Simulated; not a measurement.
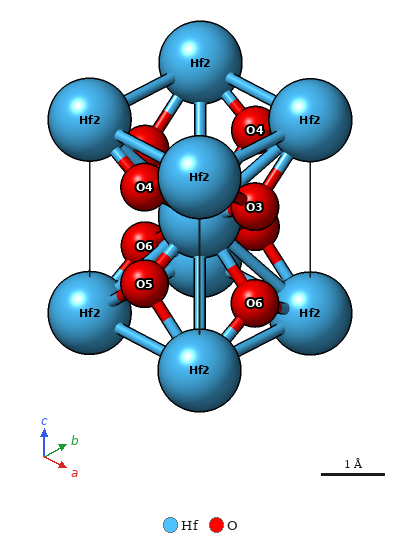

Fig. 1: The structure (ball-and-stick view of the cell of the calculation, seen at an oblique angle; atoms are numbered from 1 in the order of the input).

Single-point calculation, with input and output: HfO2

- system: HfO2 (6 atoms in the cell)
- method: DFT, PBEsol, plane waves, PAW, no spin polarisation

The structure derives from a Materials Project entry. Some settings of this run were made unusual or wrong on purpose. Figures and captions count atoms from 1; the log counts them from 0 in places.

Input
```yaml
crystal:
  lattice:
    - [2.49693425, 0.0, 0.0]
    - [0.0, 2.49693425, 0.0]
    - [0.0, 0.0, 3.61615263]
  atoms:
    - { symbol: Hf, position: [0.5, 0.5, 0.5] }
    - { symbol: Hf, position: [0.0, 0.0, 0.0] }
    - { symbol: O, position: [0.0, 0.5, 0.7001030873] }
    - { symbol: O, position: [0.5, 0.0, 0.7998969127] }
    - { symbol: O, position: [0.5, 0.0, 0.2998969127] }
    - { symbol: O, position: [0.0, 0.5, 0.2001030873] }
basis:
  ecutwfc: 420
kpoints:
  mp_grid: { grid: [6, 6, 6] }
hamiltonian:
  xc: pbesol
scf:
  occupations: { method: gaussian, width: 0.02 }
  max_iter: 75
output:
  forces: true
  eigenvalues: true
  stress: true
```

Run on 1 thread of Intel Xeon (Granite Rapids), 32 GiB of memory available, shared host.

Launched with:
```bash
dft run input.yaml --threads 1 --pin off --max-ram 3072MiB --backend cpu --events-out ev --progress --plain --runs-dir out
```

The program's output
```
Engine: dft, x86_64-unknown-linux-gnu
Pseudopotentials: kind: paw
Pseudopotential: Hf, paw, valence charge 26, recommended cutoff 420 eV (normal), Hf.paw
Pseudopotential: O, paw, valence charge 6, recommended cutoff 420 eV (normal), O.paw
Functional definition: PBEsol
  exchange = pbesol_x
  correlation = pbesol_c
Crystal: 6 atoms, lattice volume = 22.546 Å³
Basis set: ecut = 420 eV, 437 PW (Γ), exchange–correlation on 36×36×50 points (8 copies of the dense FFT grid, shifted against one another)
Bands: 46, of which v1, the nominal top of the filled ones, is band 38 counted from 1 (37 counted from 0)
Symmetry: 16 space group operations
Space group: P42/nmc (ITA 137), of the structure as read, at distance tolerance 2.8e-5 Å
k-points: 40 of 216
Non-local potential: Hf, projectors of the file, l = 0: 3, l = 1: 2, l = 2: 2, l = 3: 3
Non-local potential: O, projectors of the file, l = 0: 2, l = 1: 2, l = 2: 1
PAW form: soft (Blöchl's): semilocal exchange-correlation on the pseudo side does not see the compensation charge
PAW frozen core: Hf, regenerated for the run's functional, and the local potential with it (the file was generated under x = pbe(κ = 0.804, μ = 0.2195149727645171), c = pbe(β = 0.06672455060314922))
PAW frozen core: O, regenerated for the run's functional, and the local potential with it (the file was generated under x = pbe(κ = 0.804, μ = 0.2195149727645171), c = pbe(β = 0.06672455060314922))
PAW one-centre angular grid: Hf, 590 points (default); XC on 64 Gauss nodes
PAW one-centre angular grid: O, 110 points (default); XC on 64 Gauss nodes
Initial density: superposition of atomic densities (neutral atoms: chi_scale 0, normalization atom), corrected by the library's trained network
Initial wavefunctions: pseudopotential atomic-orbital guess
Functional: x = pbesol(κ = 0.804, μ = 0.12345679012345678), c = pbesol(β = 0.046)
SCF iter   1: F=—  HF=-33325.929266 eV  |F-HF|=—  |Δ(HF+E_count)|=         —  Δρ=2.87e-1  dr2=1.40e1  ethr=1.77e-3  ⟨swp⟩=10.4  Hψ=11729  notcnv=0  defer=3
preconditioner: auto → none  [insulator: Δε(μ)=0.420 eV  Ē_g=31.707 eV  σ=0.020 eV  W_gap=1.00  n_scr=14 (ndim 8)  ℏωp=68.2 eV  f_vac=0.000  D(μ)=0.00/eV (n_scr^D=0)  ε∞_Penn≈5.6]
SCF iter   2: F=—  HF=-33320.415063 eV  |F-HF|=—  |Δ(HF+E_count)|=    5.51e0  Δρ=9.21e-2  dr2=1.08e0  ethr=1.77e-3  ⟨swp⟩=5.8  Hψ=5882  notcnv=0  defer=118
SCF iter   3: F=—  HF=-33319.754041 eV  |F-HF|=—  |Δ(HF+E_count)|=   6.61e-1  Δρ=5.16e-2  dr2=3.16e-1  ethr=1.42e-3  ⟨swp⟩=4.0  Hψ=4926  notcnv=0  defer=120
SCF iter   4: F=—  HF=-33319.613833 eV  |F-HF|=—  |Δ(HF+E_count)|=   1.40e-1  Δρ=1.20e-2  dr2=9.61e-3  ethr=4.15e-4  ⟨swp⟩=4.1  Hψ=4540  notcnv=0  defer=117
SCF iter   5: F=—  HF=-33319.618668 eV  |F-HF|=—  |Δ(HF+E_count)|=   4.84e-3  Δρ=2.87e-3  dr2=9.54e-4  ethr=1.26e-5  ⟨swp⟩=3.4  Hψ=4419  notcnv=0  defer=41
automatic band count: iteration 5 solves 44 bands in place of 46: the levels show a gap, and the empty bands left out lie too high to hold charge; the band table lists the bands solved (type scf.n_extra_bands for more)
SCF iter   6: F=—  HF=-33319.618325 eV  |F-HF|=—  |Δ(HF+E_count)|=   3.43e-4  Δρ=3.03e-4  dr2=7.83e-6  ethr=1.25e-6  ⟨swp⟩=3.1  Hψ=3996  notcnv=0  defer=41
SCF iter   7: F=—  HF=-33319.618268 eV  |F-HF|=—  |Δ(HF+E_count)|=   5.73e-5  Δρ=7.18e-5  dr2=7.06e-7  ethr=1.03e-8  ⟨swp⟩=4.8  Hψ=6072  notcnv=0  defer=41
SCF iter   8: F=-33319.618267 eV  HF=-33319.618267 eV  |F-HF|=1.68e-8  |Δ(HF+E_count)|=   7.75e-7  Δρ=6.29e-6  dr2=5.54e-9  ethr=1.32e-10  ⟨swp⟩=19.5  Hψ=16674  notcnv=0
SCF 1 converged in 8 iterations: F = -33319.618267 eV  dr2 = 5.54e-9
  greatest PAW one-centre occupation: 0.998 electrons in one spin orbital (limit 2), on the Hf atom at site 1 (counted from 0), in its partial waves of l = 3
```

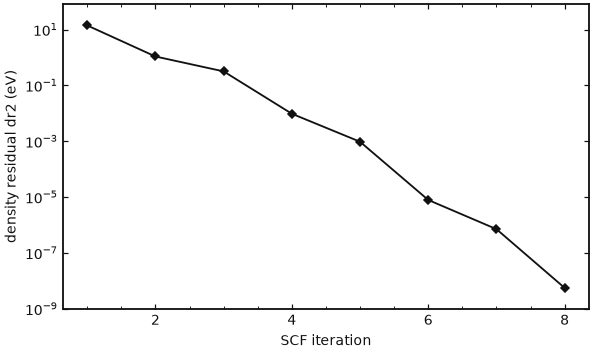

Fig. 2: Convergence of the self-consistent field: density residual dr2 against the SCF iteration. The residual falls at every step.

```
SCF converged after 8 iterations
Free energy (F): -33319.618267 eV
Harris-Foulkes:  -33319.618267 eV  (|F-HF|=1.68e-8)
Internal energy: -33319.618267 eV  (E = F + TS)
E sigma→0 (E₀):  -33319.618267 eV
Fermi energy:    55.338218 eV
--- Per-component energies (eV) ---
  E_band       = 2752.345612
  E_kinetic    = 1970.583328
  E_local      = -4756.007546  (includes V_loc(G=0)·N_el)
  E_nonlocal   = -2169.754062
  E_hartree    = 3137.173916
  E_xc         = -980.528238
  E_vxc        = -1027.120663  (∫ρ·V_xc dr)
  E_paw        = -14356.053241  (= ΣΔE_a)
  E_vpaw       = 2460.275867  (= ΣTr[D̂ρ^β])
  E_aug_tail   = 0.012734  (compensation charges beyond the density's cutoff)
  E_ewald      = -16167.688491
  E_core_change = 2.643335  (= ΣΔE_core)
  E_smearing   = -0.000000  (= −TS)
  E_closure    = 0.000000  (closes the sum)
  Σ components = -33319.618267   (vs F -33319.618267, Δ=0.00e0)
--- Forces (eV/Å), atoms counted from 1 ---
  atom   1  Hf    -0.00000000     0.00000000    -0.00000000
  atom   2  Hf     0.00000000     0.00000000     0.00000000
  atom   3  O     -0.00000000     0.00000000    17.28373448
  atom   4  O      0.00000000     0.00000000   -17.28373448
  atom   5  O     -0.00000000     0.00000000   -17.28373448
  atom   6  O      0.00000000     0.00000000    17.28373448
  max |Σ_I F_I| component: 7.11e-15 eV/Å
--- Stress (GPa, compression-positive) ---
     2471.299387      -0.000000      -0.000000
       -0.000000    2471.299387       0.000000
       -0.000000       0.000000    2260.944717
  P = ⅓ Tr σ = 2401.1812 GPa (24011.812 kbar)
--- Band table (eV; the first three rows and the last of 40) ---
  k-point 0: bands = ["-11.2085", "-8.8585", "11.7081", "17.6953", "17.6953", "21.7893", "21.7893", "21.9216", "26.6622", "28.4646", "31.4981", "33.5947", "34.8151", "34.8151", "34.9850", "41.6216", "41.6216", "41.8938", "42.2658", "42.6896", "43.1763", "43.1763", "43.4018", "43.8590", "43.8590", "44.1299", "44.1299", "44.1465", "46.7296", "47.0139", "47.4728", "47.4728", "48.1363", "51.1765", "51.1765", "51.3611", "52.0366", "52.0366", "55.5037", "60.2026", "61.2544", "62.3171", "65.4733", "68.2994"]
  k-point 1: bands = ["-11.0750", "-9.0471", "12.2055", "17.8937", "17.8937", "20.6762", "21.4101", "21.4101", "26.3637", "30.3038", "30.4405", "34.1078", "35.3434", "35.3434", "36.0401", "41.5954", "41.7512", "41.7512", "42.0020", "42.3608", "42.9968", "42.9968", "43.4432", "43.7251", "43.7251", "44.0859", "44.1828", "44.1828", "46.2499", "46.6808", "46.6808", "47.1352", "47.2518", "50.8274", "50.8274", "51.0662", "53.2208", "53.2208", "55.8297", "60.9119", "61.5757", "61.9261", "65.5863", "69.6597"]
  k-point 2: bands = ["-10.6959", "-9.5335", "13.6073", "18.2007", "18.4583", "18.4583", "20.5121", "20.5121", "26.7117", "28.8988", "33.1603", "34.9279", "36.5539", "36.5539", "38.0574", "40.6382", "41.2169", "41.2718", "42.0374", "42.0374", "42.3233", "42.3233", "43.5070", "43.5070", "43.5614", "43.9297", "44.3430", "44.3430", "45.4560", "45.4560", "45.5805", "46.0435", "47.5692", "49.8671", "50.7387", "50.7387", "54.6314", "54.6314", "56.7667", "59.9399", "62.5616", "63.7070", "65.5590", "70.2357"]
  k-point 39: bands = ["-8.6786", "-8.6786", "13.3108", "13.3108", "13.3108", "13.3108", "17.6434", "17.6434", "33.8199", "33.8199", "33.8199", "33.8199", "38.8722", "38.8722", "39.1834", "39.1834", "42.0497", "42.0497", "42.9962", "42.9962", "42.9962", "42.9962", "43.7099", "43.7099", "44.1938", "44.1938", "44.1938", "44.1938", "45.7904", "45.7904", "47.9694", "47.9694", "52.0525", "52.0525", "52.0525", "52.0525", "52.8509", "52.8509", "62.4403", "62.4403", "64.0431", "64.0431", "71.2741", "71.2741"]
```

What the run reported

```csv
quantity,value
outcome,converged
space group (tolerance 0.01 Å),P4₂/nmc (137)
electrons treated,76
free energy,−33319.6183 eV
Fermi energy,55.338 eV
gap on the k-point mesh,0.33 eV
pressure,2401.18 GPa
largest force (length of the vector),17.284 eV/Å
wall time,2.5 s
peak memory,0.38 GiB
```

The input was spoiled on purpose: a lattice far too small (`crystal.lattice`). The atoms are squeezed together and the pressure is enormous. The program still converged, but the numbers can't be taken as results for the intended system.
